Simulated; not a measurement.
Run report: Co⁺, atomic calculation

The cobalt ion Co⁺ in the configuration [Ar] 3d8. Computed at this level: scalar-relativistic Kohn-Sham, PBE, spin-unpolarised, spherical densities, point nucleus (the in-house radial solver).

## Input
```
Z 27
configuration [Ar] 3d8
relativity scalar-relativistic
functional pbe,pbe
spin unpolarised
nucleus point
c 137.035999084
```

Energies in input and log are in hartree, lengths in bohr.

Hardware: 1 CPU thread, shared host.

## Log
```
1s      1   2.0000        -279.16340441
2s      1   2.0000         -33.12866311
2p      1   6.0000         -28.38863041
3s      1   2.0000          -3.88133884
3p      1   6.0000          -2.53639018
3d      1   8.0000          -0.44989374
Etot -1392.9081648409299
Ekin 1410.8812579405474
Encl -3333.528439205897
Eh 589.1210099516302
Exc -59.381993527210426
err 4.7193640204961155e-09
it 16
```

## Slater integrals of the outer shells (hartree)

```tsv
integral	value
F0(3d,3d)	0.8349
F2(3d,3d)	0.3695
F4(3d,3d)	0.2269
F0(3d,3p)	0.9472
F2(3d,3p)	0.4331
G1(3d,3p)	0.5363
G3(3d,3p)	0.3213
F0(3d,3s)	0.9689
G2(3d,3s)	0.4027
F0(3d,2p)	1.2147
F2(3d,2p)	0.2153
G1(3d,2p)	0.1564
G3(3d,2p)	0.0887
F0(3p,3p)	1.0988
```

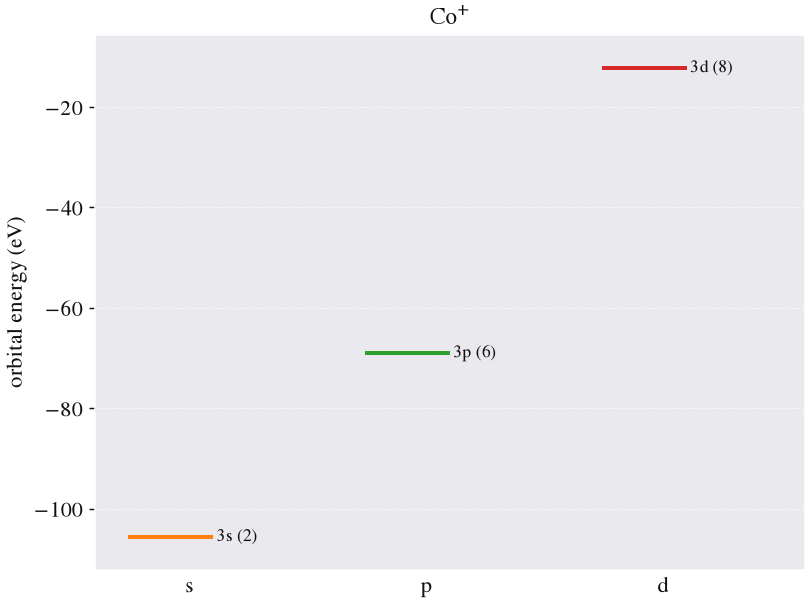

**Figure 1.** The outer levels are drawn by angular momentum (occupations in brackets). The highest occupied level is 3d at −12.2 eV. From the top down the occupied levels run 3d (−12.2 eV), 3p (−69.0 eV), 3s (−105.6 eV). The measured ionisation energy (NIST) is 17.1 eV; minus the highest level, 12.2 eV, lies 28 % below it, as is usual for a semilocal functional, whose potential decays too fast.

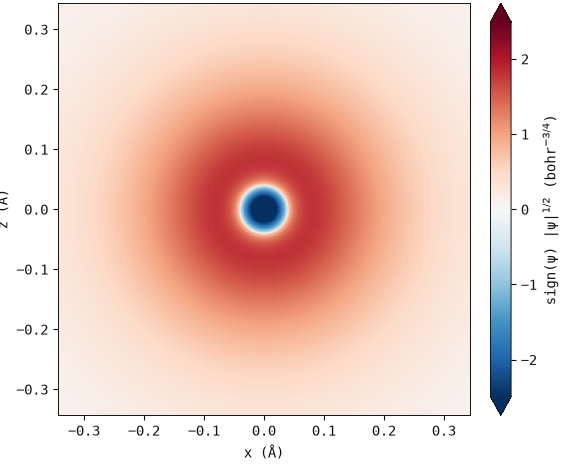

**Figure 2.** One occupied orbital is shown. In the xz plane through the nucleus, the colour gives the signed square root of ψ. (1 bohr = 0.529 Å.) The radial function comes from the spherical calculation and is multiplied by a real spherical harmonic; the overall sign is chosen so that the largest lobe of P(r) is positive; at the scalar-relativistic level it is the large component. It is 2s. It has no angular node and 1 radial node, at r = 0.0756 bohr. The outermost maximum of P² lies at 0.213 bohr, ⟨r⟩ = 0.255 bohr, 90 % of the charge lies within 0.396 bohr, and the eigenvalue is −901.5 eV, with 2 electrons in the shell.

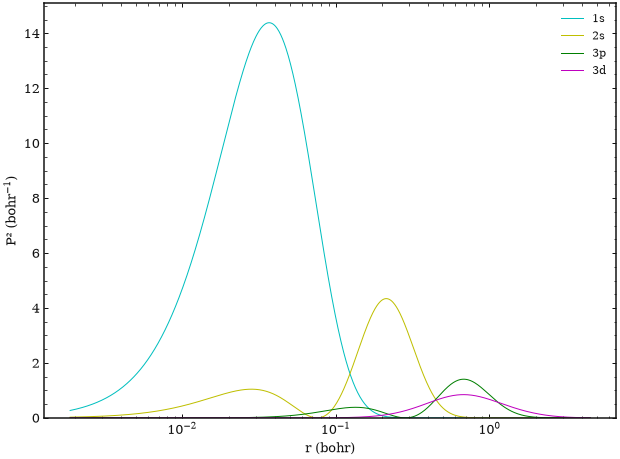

**Figure 3.** The radial probability densities P² of 1s, 3d, 3p and 2s. 1s: outer maximum at 0.0368 bohr, ⟨r⟩ = 0.0562 bohr, 0 nodes, eigenvalue −7596 eV; 2s: outer maximum at 0.213 bohr, ⟨r⟩ = 0.255 bohr, 1 node, eigenvalue −901.5 eV; 3p: outer maximum at 0.681 bohr, ⟨r⟩ = 0.824 bohr, 1 node, eigenvalue −69.0 eV; 3d: outer maximum at 0.679 bohr, ⟨r⟩ = 1.14 bohr, 0 nodes, eigenvalue −12.2 eV.

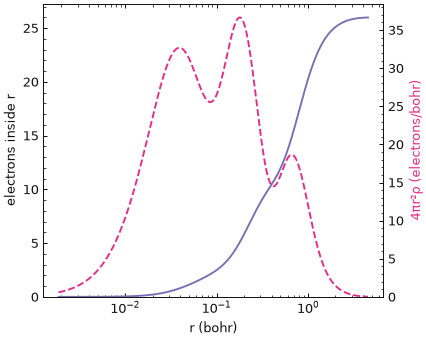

**Figure 4.** The number of electrons inside radius r (solid) and the radial density 4πr²ρ (dashed). The count levels off at 26 electrons. Half of them lie within 0.562 bohr, 90 % within 1.39 bohr and 99 % within 2.79 bohr. The radial density has minima at 0.0852 and 0.418 bohr, where the count stands at 2.1 and 10.7; these part the shells that the density resolves.

## Summary

| quantity | value |
| --- | --- |
| outcome | converged |
| total energy | −1392.9082 hartree |
| kinetic energy | 1410.8813 hartree |
| electron–nucleus energy | −3333.5284 hartree |
| Hartree energy | 589.121010 hartree |
| exchange–correlation energy | −59.381994 hartree |
| radius at density 0.001 e/bohr³ | 3.44 bohr |
| SCF iterations | 16 |

Time and hardware: the run behind this took 0.09 s of wall time on one thread (processor not recorded).
